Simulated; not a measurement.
# ε₂ of ZrO₂: PBEsol, r²SCAN and LDA compared

ZrO₂ in the monoclinic space group P2₁/c; a = 5.146 Å, b = 5.208 Å, c = 5.315 Å and β = 99.2°. The same cell was run with PBEsol, r²SCAN and LDA on 4 × 4 × 4 k-points with the bands interpolated in between, from independent transitions between the bands. The plot shows ε₂ for a field along x.

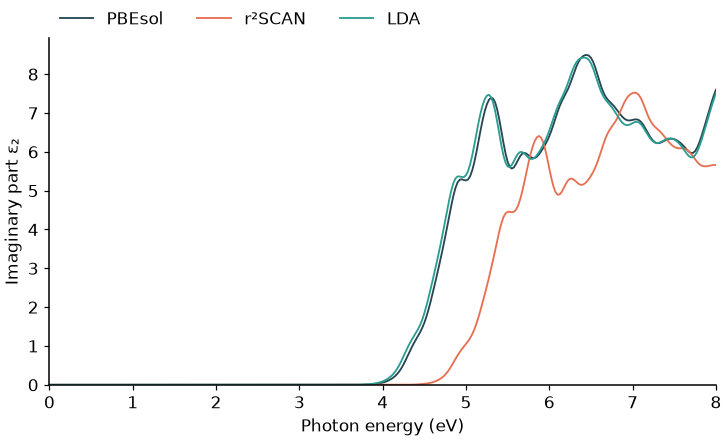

| functional | smallest vertical gap (eV) | ε∞, field along x |
| --- | --- | --- |
| PBEsol | 3.69 | 5.62 |
| r²SCAN | 4.25 | 4.99 |
| LDA | 3.65 | 5.66 |

r²SCAN opens the widest vertical gap, 4.25 eV, 0.60 eV more than LDA, and has the lowest ε∞. Moved up by 0.60 eV, the curve of LDA stays within 13 % of the tallest peak from that of r²SCAN. Excitons are missing, so measured absorption is stronger near its onset. Local fields are left out. All of these functionals as a rule give too small a gap.

Values given without a source come from calculations.

Measured cost of the runs behind these results (SCF, optical response and bands, ZrO2, 12 atoms, k-mesh 4×4×4, dense mesh 4×4×4), all on 4 threads of Arm Neoverse V1, shared host:

| level | cutoff | wall time |
| --- | --- | --- |
| PBEsol | 420 eV | 88 s |
| LDA | 420 eV | 89 s |
| r2SCAN | 500 eV | 2.2 min |
